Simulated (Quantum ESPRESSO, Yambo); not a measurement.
# Excitons of PbSe (Clausthalite): kernels and approximations, part 3 of 4

Wanted: excitons and ε₂ of PbSe (Clausthalite), with cost.

Quantum ESPRESSO 7.5 and Yambo 5.3.0; PBE and many-body steps on it, plane waves. Known limits of the many-body steps: not at the basis limit; model gap, bands may invert with spin-orbit coupling; mesh may overstate the screening; no spin-orbit coupling; coarse k mesh; bindings not settled in the k mesh.

So far. Step 8 (Triplet (no exchange term)): The lowest triplet lies at 0.294 eV; without spin-orbit coupling triplets are dark, so no spectrum is read. Step 9 (Empty states on the mesh, 6×6×6 mesh, 36 bands): On this mesh the gap is 0.298 eV.

## 11. k mesh (6×6×6)

This step: Bethe-Salpeter equation on PBE with a scissors shift, plane waves, norm-conserving pseudopotentials.

File bse6.in:

```
optics
bss
bse
em1s
dipoles
rim_cut
RandQpts= 1000000
RandGvec= 1 RL
Chimod= "HARTREE"
BSKmod= "SEX"
BSEmod= "resonant"
BSSmod= "d"
BSENGexx= 20 Ry
BSENGBlk= 4 Ry
% BSEQptR
 1 | 1 |
%
% BSEBands
 21 | 27 |
%
% BEnRange
 0 | 3 | eV
%
% BDmRange
 0.1 | 0.1 | eV
%
BEnSteps= 61
% BLongDir
 1 | 0 | 0 |
%
% BndsRnXs
 14 | 36 |
%
NGsBlkXs= 4 Ry
% LongDrXs
 1 | 1 | 1 |
%
% KfnQP_E
 0.024 | 1.0 | 1.0 |
%
WRbsWF
FFTGvecs= 47 Ry
```

On the command line:

```sh
OMP_NUM_THREADS=1 mpirun -n 4 yambo -F bse6.in -J bse6 -C bse6 > bse6.log
```

Log:

```text
 Yambo, version 5.3.0

 [02] CORE Variables Setup
 =========================

  [... cell, symmetries and grids as in the set-up ...]

  [02.05] Energies & Occupations
  ==============================

  [X] === General ===
  [X] Electronic Temperature                        :  0.000000  0.000000 [eV K]
  [X] Bosonic    Temperature                        :  0.000000  0.000000 [eV K]
  [X] Finite Temperature mode                       : no
  [X] El. density                                   :  0.80221E+24 [cm-3]
  [X] Fermi Level                                   :  10.89615 [eV]

  [X] === Gaps and Widths ===
  [X] Conduction Band Min                           :  0.297511 [eV]
  [X] Valence Band Max                              :  0.000000 [eV]
  [X] Filled Bands                                  :  23
  [X] Empty Bands                                   :   24   36
  [X] Direct Gap                                    :  0.297511 [eV]
  [X] Direct Gap localized at k                     :   4
  [X] Indirect Gap                                  :  0.297511 [eV]
  [X] Indirect Gap between kpts                     :   4   4
  [X] Last valence band width                       :  3.231584 [eV]
  [X] 1st conduction band width                     :  4.417137 [eV]

 [03] Transferred momenta grid and indexing
 ==========================================

 [BZ sampling] Q-grid is User defined and/or read from the database

 IBZ Q-points                                      :  16
 BZ  Q-points                                      :  216

 K/Q-points units:
 rlu = crystal or reduced units; cc = cartesian coordinates; iku = interal k-units

 Q [ 1]         [rlu]:  0.000000  0.000000  0.000000
 Q [ 2]         [rlu]:  0.89685E-17 -0.18787E-16  0.16667
[...]
X matrix size                                    :   65
  X band range                                     :   14   36
  X e/h energy range                               : -1.000000 -1.000000 [eV]
  X Time ordering                                  : T
  X Hxc Kernel                                     : HARTREE
  X Drude frequency                                :  0.000000  0.000000
  X poles                                          :  100.0000 [o/o]
  RL vectors in the sum                            :  2109
  [r,Vnl] included                                 : yes
  Field direction                                  :  0.577350E-5  0.577350E-5  0.577350E-5
  BZ energy Double Grid                            : no
  BZ energy DbGd points                            : 0
  BZ Q point size factor                           : -1.000000
  X Optical Averaged directions                    : none

 [08] Bethe Salpeter Equation driver
 ===================================

  [08.01] Bethe Salpeter Equation @q1
  ===================================

   [08.01.01] Transition pre-analysis @q1
   ======================================

   [08.01.02] Transition Groups build-up @q1
   =========================================

   [BSK] Transition groups (total):   32
   [BSK] Size (resonant):  2592
   [BSK]         (total):  2592
   [BSK] N. of matrices :  1

   [08.01.03] Loading Dipoles @q1
   ==============================

   [08.01.04] Independent Particles properties @q1
   ===============================================

   ==========================================================

   [BSE] Exchange components :   609
   [BSE] Correlation components :    65   385

    [08.01.05.01] Screened interaction header I/O
    =============================================

    [08.01.05.02] Main kernel loop
    ==============================

    [08.01.05.03] Wave-Function Phases
    ==================================

    [BSE] WF phases found       :  41.64807 [o/o]

   [08.01.06] BSE solver(s) @q1
   ============================

   [08.01.07] Diago Solver @q1
   ===========================

 [11] Game Over & Game summary
```

Numbers from this step:

- transitions in the window: 2592
- direct gap of the transition levels: 0.3215 eV
- lowest state: 0.2935 eV
- first strong exciton (over a fiftieth of the strongest listed): 0.2945 eV
- binding of the lowest state below the direct gap: 0.02806 eV
- Coulomb term of one mesh cell: 0.04919 eV

The binding is 0.57 times the screened Coulomb term of one mesh cell (0.05 eV), so it is not shown settled.

The lowest state lies at 0.293 eV, 0.028 eV under the direct gap.

The program warns that the window of bands cuts a degenerate level, which breaks the symmetry of states and spectrum.

## 12. Triplet (no exchange term)

bse7.in, as its differences from bse6.in of step 11:

```diff
@@ -12,3 +12,3 @@
 BSSmod= "d"
-BSENGexx= 20 Ry
+BSENGexx= 1 RL
 BSENGBlk= 4 Ry
```

On the command line:

```sh
OMP_NUM_THREADS=1 mpirun -n 4 yambo -F bse7.in -J bse7,bse6_W -C bse7 > bse7.log
```

Log:

```text
 Yambo, version 5.3.0

 [02] CORE Variables Setup
 =========================

  [... cell, symmetries and grids as in the set-up ...]

  [02.05] Energies & Occupations
  ==============================

  [X] === General ===
  [X] Electronic Temperature                        :  0.000000  0.000000 [eV K]
  [X] Bosonic    Temperature                        :  0.000000  0.000000 [eV K]
  [X] Finite Temperature mode                       : no
  [X] El. density                                   :  0.80221E+24 [cm-3]
[...]
[06] Dipoles
 ============

  [06.01] Setup: observables and procedures
  =========================================

  [WARNING] [r,Vnl^pseudo] included in position and velocity dipoles.

  [WARNING] In case H contains other non local terms, these are neglected

 [07] Static Dielectric Matrix
 =============================

    [08.01.05.02] Main kernel loop
    ==============================

    [08.01.05.03] Wave-Function Phases
    ==================================

    [BSE] WF phases found       :  41.64807 [o/o]

   [08.01.06] BSE solver(s) @q1
   ============================

   [08.01.07] Diago Solver @q1
   ===========================

 [11] Game Over & Game summary
```

The lowest triplet lies at 0.285 eV; without spin-orbit coupling triplets are dark, so no spectrum is read.

The program warns that the window of bands cuts a degenerate level, which breaks the symmetry of states and spectrum.

## 13. Empty states on the mesh, 8×8×8 mesh, 36 bands

This step: Quantum ESPRESSO 7.5; DFT, PBE, plane waves, norm-conserving pseudopotentials.

File pw.in:

```
&control
  calculation = 'nscf'
  prefix = 'x'
  outdir = 'o'
  pseudo_dir = 'pseudo'
/
&system
  ibrav = 0
  nat = 2
  ntyp = 2
  ecutwfc = 104.0
  nbnd = 36
  force_symmorphic = .true.
/
&electrons
  conv_thr = 1e-9
  electron_maxstep = 80
  diago_full_acc = .true.
  diago_thr_init = 5e-6
/
ATOMIC_SPECIES
  Pb 207.2 Pb.upf
  Se 78.971 Se.upf
CELL_PARAMETERS angstrom
  -0.0000000000 3.0606500000 3.0606500000
  3.0606500000 -0.0000000000 3.0606500000
  3.0606500000 3.0606500000 -0.0000000000
ATOMIC_POSITIONS crystal
  Pb 0.0000000000 0.0000000000 0.0000000000
  Se 0.5000000000 0.5000000000 0.5000000000
K_POINTS automatic
  8 8 8 0 0 0
```

On the command line:

```sh
OMP_NUM_THREADS=1 mpirun -n 4 pw.x -nk 4 -in pw.in > pw.out
```

Log:

```text
[banner, memory and clock lines left out]
Program PWSCF v.7.5 starts

     Atomic positions and unit cell read from directory:
     o/x.save/

     Message from routine setup:
     using ibrav=0 with symmetry is DISCOURAGED, use correct ibrav instead

     G-vector sticks info

     bravais-lattice index     =            0
     lattice parameter (alat)  =       8.1795  a.u.
     unit-cell volume          =     386.9614 (a.u.)^3
     number of atoms/cell      =            2
     number of atomic types    =            2
     number of electrons       =        46.00
[...]
20.8414  29.2096  29.5462  29.5462

          k = 0.1768 0.1768-0.1768 (  6916 PWs)   bands (ev):

  -196.7043-136.1826-136.1826-136.1826-128.8480 -70.5359 -70.5359 -70.5359
[...]
-5.9271  -5.9271  -2.2558   3.3257   9.1797   9.1797   9.8502  13.0622
    13.8138  13.8138  17.4407  18.6377  18.6377  22.1150  22.8295  22.8295
    23.2172  26.8760  26.9091  26.9091

          k = 0.2652 0.2652-0.2652 (  6937 PWs)   bands (ev):

     [... further k-points ...]

     highest occupied, lowest unoccupied level (ev):    10.8961   11.1937

     XML data file, pseudopotentials, collected wavefunctions
```

Elapsed: 11 s, on 4 MPI ranks; peak memory 0.32 GiB.

Numbers from this step:

| Property | Result |
| --- | --- |
| gap | 0.2975 eV |
| k of the valence top | 0, 0, -0.5 |
| k of the conduction bottom | 0, 0, -0.5 |
| least direct gap | 0.2975 eV |
| k points computed | 29 |
| lowest point of the top converged band, above the valence top | 15.01 eV |

On this mesh the gap is 0.298 eV.

## 14. Conversion and set-up

This step: Yambo 5.3.0; conversion and set-up on PBE, plane waves, norm-conserving pseudopotentials.

On the command line:

```sh
(cd o/x.save; p2y > p2y.log; mv SAVE ../..); yambo > setup.log
```

Log:

```text
 Yambo, version 5.3.0

 [02] CORE Variables Setup
 =========================

  [02.01] Unit cells
  ==================

  Cell kind             :  FCC
  Atoms in the cell     :  Pb  Se
  number of Pb atoms    :  1
  number of Se atoms    :  1

  List of atomic masses
  Mass of Pb    :  207.2000
  Mass of Se    :  78.97100

  List of atomic coordinates    : [cc]
  Pb1       :  0.000000  0.000000  0.000000  order 1
  Se1       :  5.783790  5.783790  5.783790  order 2

  Alat factors          :  5.783790  5.783790  5.783790 [a.u.]
  Direct lattice volume :  386.9614 [a.u.]
[...]
Q [ 1]         [rlu]:  0.000000  0.000000  0.000000
 Q [ 2]         [rlu]: -0.25789E-17 -0.25789E-17  0.12500
 Q [ 3]         [rlu]: -0.51579E-17 -0.51579E-17  0.25000
[...]
Q [ 8]         [rlu]:  0.22598E-16  0.12500      0.37500
 Q [ 9]         [rlu]:  0.20019E-16  0.12500      0.50000
 Q [10]         [rlu]:  0.10316E-16  0.12500     -0.37500
     [... 17 further rows ...]
 Q [28]         [rlu]:  0.125000 -0.500000 -0.375000
 Q [29]         [rlu]:  0.250000 -0.500000 -0.250000

  [03.01] X indexes
  =================

   [03.01.01] Sigma indexes
   ========================

 [06] Game Over & Game summary
```

## 15. k mesh (8×8×8)

This step: Bethe-Salpeter equation on PBE with a scissors shift, plane waves, norm-conserving pseudopotentials.

bse9.in, as its differences from bse7.in of step 12:

```diff
@@ -12,3 +12,3 @@
 BSSmod= "d"
-BSENGexx= 1 RL
+BSENGexx= 20 Ry
 BSENGBlk= 4 Ry
@@ -18,3 +18,3 @@
 % BSEBands
- 21 | 27 |
+ 21 | 25 |
 %
```

On the command line:

```sh
OMP_NUM_THREADS=1 mpirun -n 4 yambo -F bse9.in -J bse9 -C bse9 > bse9.log
```

Log:

```text
 Yambo, version 5.3.0

 [02] CORE Variables Setup
 =========================

  [... cell, symmetries and grids as in the set-up ...]

  [02.05] Energies & Occupations
  ==============================

  [X] === General ===
  [X] Electronic Temperature                        :  0.000000  0.000000 [eV K]
  [X] Bosonic    Temperature                        :  0.000000  0.000000 [eV K]
  [X] Finite Temperature mode                       : no
  [X] El. density                                   :  0.80221E+24 [cm-3]
[...]
[08.01.04] Independent Particles properties @q1
   ===============================================

   ==========================================================

   [BSE] Exchange components :   609
   [BSE] Correlation components :    65   385

    [08.01.05.01] Screened interaction header I/O
    =============================================

    [08.01.05.02] Main kernel loop
    ==============================

    [08.01.05.03] Wave-Function Phases
    ==================================

    [BSE] WF phases found       :  49.46839 [o/o]

   [08.01.06] BSE solver(s) @q1
   ============================

   [08.01.07] Diago Solver @q1
   ===========================

 [11] Game Over & Game summary
```

This step gave:

- transitions in the window: 3072
- direct gap of the transition levels: 0.3215 eV
- lowest state: 0.2858 eV
- first strong exciton (over a fiftieth of the strongest listed): 0.2862 eV
- binding of the lowest state below the direct gap: 0.03576 eV
- Coulomb term of one mesh cell: 0.05086 eV

The binding is 0.70 times the screened Coulomb term of one mesh cell (0.05 eV), so it is not shown settled.

The lowest state lies at 0.286 eV, 0.036 eV under the direct gap.

The ε₂ has structure finer than the step of the table below, so its rows give means over 0.25 eV, whole bins alone (the curve runs from 0 to 3 eV). Peaks (eV: height): BSE 0.300: 19.0, 1.650: 28.1, 2.450: 84.5; no electron-hole interaction 0.300: 17.4, 1.700: 20.7, 2.600: 80.9.

Field along x; broadening 0.1 eV; transition window only. Limits: finite bands, cutoff and mesh; mesh may overstate the screening; no spin-orbit coupling; exciton not shown settled in the k mesh. Table of ε₂ by photon energy; means over each step:

```
photon energy (eV)   BSE  no electron-hole interaction
              0.25  13.3                          11.4
              0.50  5.15                          6.17
              0.75  2.07                          1.85
              1.00  2.42                          1.76
              1.25  5.97                          3.36
              1.50  20.1                          11.8
              1.75  22.0                          17.3
              2.00  23.3                          11.4
              2.25  54.4                          28.5
              2.50  61.8                          60.5
              2.75  19.3                          44.9
```

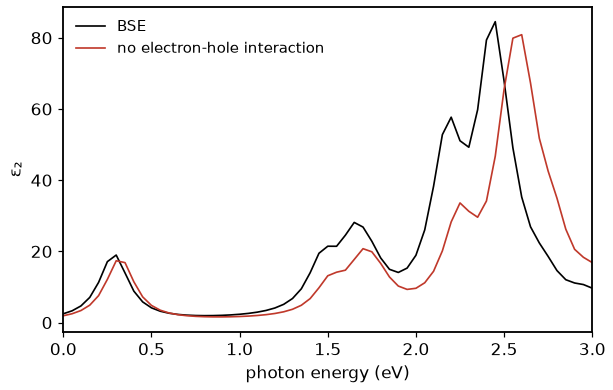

ε₂, plotted against photon energy.

The window of bands is narrower than in the first exciton run, so this row is not like for like with it.

The program warns that the window of bands cuts a degenerate level, which breaks the symmetry of states and spectrum.

## 16. Triplet (no exchange term)

bse10.in, as its differences from bse9.in of step 15:

```diff
@@ -12,3 +12,3 @@
 BSSmod= "d"
-BSENGexx= 20 Ry
+BSENGexx= 1 RL
 BSENGBlk= 4 Ry
```

On the command line:

```sh
OMP_NUM_THREADS=1 mpirun -n 4 yambo -F bse10.in -J bse10,bse9_W -C bse10 > bse10.log
```

Log:

```text
 Yambo, version 5.3.0

 [02] CORE Variables Setup
 =========================

  [... cell, symmetries and grids as in the set-up ...]

  [02.05] Energies & Occupations
  ==============================

  [X] === General ===
  [X] Electronic Temperature                        :  0.000000  0.000000 [eV K]
  [X] Bosonic    Temperature                        :  0.000000  0.000000 [eV K]
  [X] Finite Temperature mode                       : no
  [X] El. density                                   :  0.80221E+24 [cm-3]
[...]
[06] Dipoles
 ============

  [06.01] Setup: observables and procedures
  =========================================

  [WARNING] [r,Vnl^pseudo] included in position and velocity dipoles.

  [WARNING] In case H contains other non local terms, these are neglected

 [07] Static Dielectric Matrix
 =============================

    [08.01.05.02] Main kernel loop
    ==============================

    [08.01.05.03] Wave-Function Phases
    ==================================

    [BSE] WF phases found       :  49.46839 [o/o]

   [08.01.06] BSE solver(s) @q1
   ============================

   [08.01.07] Diago Solver @q1
   ===========================

 [11] Game Over & Game summary
```

The lowest triplet lies at 0.282 eV; without spin-orbit coupling triplets are dark, so no spectrum is read.

The program warns that the window of bands cuts a degenerate level, which breaks the symmetry of states and spectrum.

## 17. Empty states on the mesh, 10×10×10 mesh, 36 bands

This step: Quantum ESPRESSO 7.5; DFT, PBE, plane waves, norm-conserving pseudopotentials.

pw.in: that of step 13 with these lines changed.

```diff
@@ -31,2 +31,2 @@
 K_POINTS automatic
-  8 8 8 0 0 0
+  10 10 10 0 0 0
```

On the command line:

```sh
OMP_NUM_THREADS=1 mpirun -n 4 pw.x -nk 4 -in pw.in > pw.out
```

Log:

```text
[banner, memory and clock lines left out]
Program PWSCF v.7.5 starts

     Atomic positions and unit cell read from directory:
     o/x.save/

     Message from routine setup:
     using ibrav=0 with symmetry is DISCOURAGED, use correct ibrav instead

     G-vector sticks info

     bravais-lattice index     =            0
     lattice parameter (alat)  =       8.1795  a.u.
     unit-cell volume          =     386.9614 (a.u.)^3
     number of atoms/cell      =            2
     number of atomic types    =            2
     number of electrons       =        46.00
[...]
20.5347  29.7074  30.0353  30.0353

          k = 0.1414 0.1414-0.1414 (  6934 PWs)   bands (ev):

  -196.7043-136.1826-136.1826-136.1826-128.8480 -70.5359 -70.5359 -70.5359
[...]
-5.9322  -5.9322  -2.4054   3.6974   9.1233   9.1233   9.6200  13.6293
    14.2554  14.2554  17.2734  18.2342  18.2342  21.3255  21.9703  21.9703
    22.1468  27.6940  27.9570  27.9570

          k = 0.2121 0.2121-0.2121 (  6913 PWs)   bands (ev):

     [... further k-points ...]

     highest occupied, lowest unoccupied level (ev):    10.8961   11.1937

     XML data file, pseudopotentials, collected wavefunctions
```

It took 17 s on 4 MPI ranks; peak memory 0.32 GiB.

Numbers from this step:

| Property | Result |
| --- | --- |
| gap | 0.2975 eV |
| k of the valence top | 0, 0, -0.5 |
| k of the conduction bottom | 0, 0, -0.5 |
| least direct gap | 0.2975 eV |
| k points computed | 47 |
| lowest point of the top converged band, above the valence top | 15.02 eV |

On this mesh the gap is 0.298 eV.

## 18. Conversion and set-up

This step: Yambo 5.3.0; conversion and set-up on PBE, plane waves, norm-conserving pseudopotentials.

On the command line:

```sh
(cd o/x.save; p2y > p2y.log; mv SAVE ../..); yambo > setup.log
```

Log:

```text
 Yambo, version 5.3.0

 [02] CORE Variables Setup
 =========================

  [02.01] Unit cells
  ==================

  Cell kind             :  FCC
  Atoms in the cell     :  Pb  Se
  number of Pb atoms    :  1
  number of Se atoms    :  1

  List of atomic masses
  Mass of Pb    :  207.2000
  Mass of Se    :  78.97100

  List of atomic coordinates    : [cc]
  Pb1       :  0.000000  0.000000  0.000000  order 1
  Se1       :  5.783790  5.783790  5.783790  order 2

  Alat factors          :  5.783790  5.783790  5.783790 [a.u.]
  Direct lattice volume :  386.9614 [a.u.]
[...]
Q [ 1]         [rlu]:  0.000000  0.000000  0.000000
 Q [ 2]         [rlu]: -0.12910E-17 -0.12910E-17  0.10000
 Q [ 3]         [rlu]:  0.90897E-17 -0.18666E-16  0.20000
[...]
Q [ 8]         [rlu]:  0.45448E-17  0.10000      0.20000
 Q [ 9]         [rlu]:  0.22967E-16  0.10000      0.30000
 Q [10]         [rlu]: -0.44246E-17  0.10000      0.40000
     [... 35 further rows ...]
 Q [46]         [rlu]:  0.200000  0.400000 -0.300000
 Q [47]         [rlu]:  0.200000 -0.500000 -0.300000

  [03.01] X indexes
  =================

   [03.01.01] Sigma indexes
   ========================

 [06] Game Over & Game summary
```

(Continued in part 4 of 4.)

[Paths, hosts, dates, memory and timing lines, banners, echoed tables and standing remarks are left out of the program output.]

[Logs are printed without paths, hosts, clocks, repeated set-up lines and the standing remarks that a program may print on its own settings, such as how far it seeks lower states.]

[Runs of the session that timed out or met a known fault of the program may be left out.]

[Hosts, paths, dates, database ids (printed as entryN), source tags and the programs' standing remarks are cut or masked in the printed files.]
